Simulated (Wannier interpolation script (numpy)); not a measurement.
# Spin Hall conductivity of Au

Au, cubic, space group Im3̄m (No. 229); a = 3.315 Å. PBE with spin–orbit coupling in the unnamed code, Wannier interpolation from 6 × 6 × 6 to 108 × 108 × 108 k-points, with Fermi occupations at 300 K. The component σ^z_xy gives the flow along x of spin along z when the field points along y; the unit is (ħ/e) S/cm, and numbers given in ħ/2e are twice as large. In this cubic crystal one number holds for every such set of perpendicular axes, up to the sign.

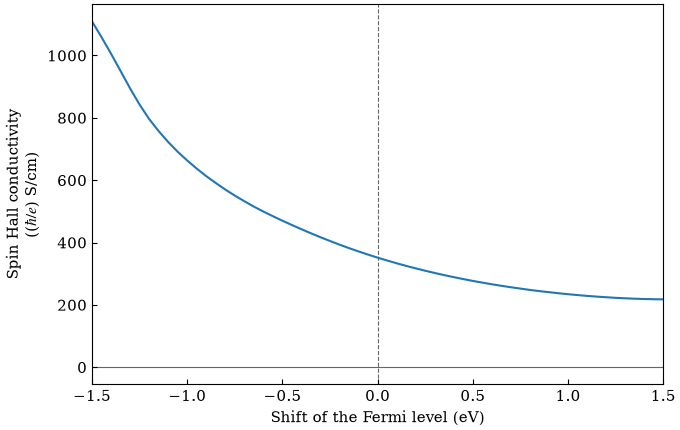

At the Fermi level the spin Hall conductivity is 351 (ħ/e) S/cm. Moving the Fermi level by 0.1 eV either way leaves it at 333 to 371 (ħ/e) S/cm. It keeps its sign over the range shown. The curve lies farthest from zero at −1.50 eV, the edge of the range, with 1110 (ħ/e) S/cm. Other potentials or Wannier functions can move such values by a tenth or more. Across the transition series the intrinsic value tends to be negative up to about half filling of the d shell and positive beyond. Au, with 11 valence electrons, follows that rule. The horizontal axis shifts the Fermi level through fixed bands, a rough stand-in for doping or alloying. Only the intrinsic part is computed, which comes from the bands of the perfect crystal; scattering at impurities adds to it in experiment. This is not the usual form of Au, which has the space group Fm3̄m.

Cost of the run (Wannier interpolation script, sums over meshes up to 108×108×108, PBE, spin-orbit, Au, 1 atom, k-mesh 6×6×6, cutoff 420 eV): 35 s of wall time on 2 threads of Arm Neoverse V2, shared host. The earlier runs whose files it reads are not counted.
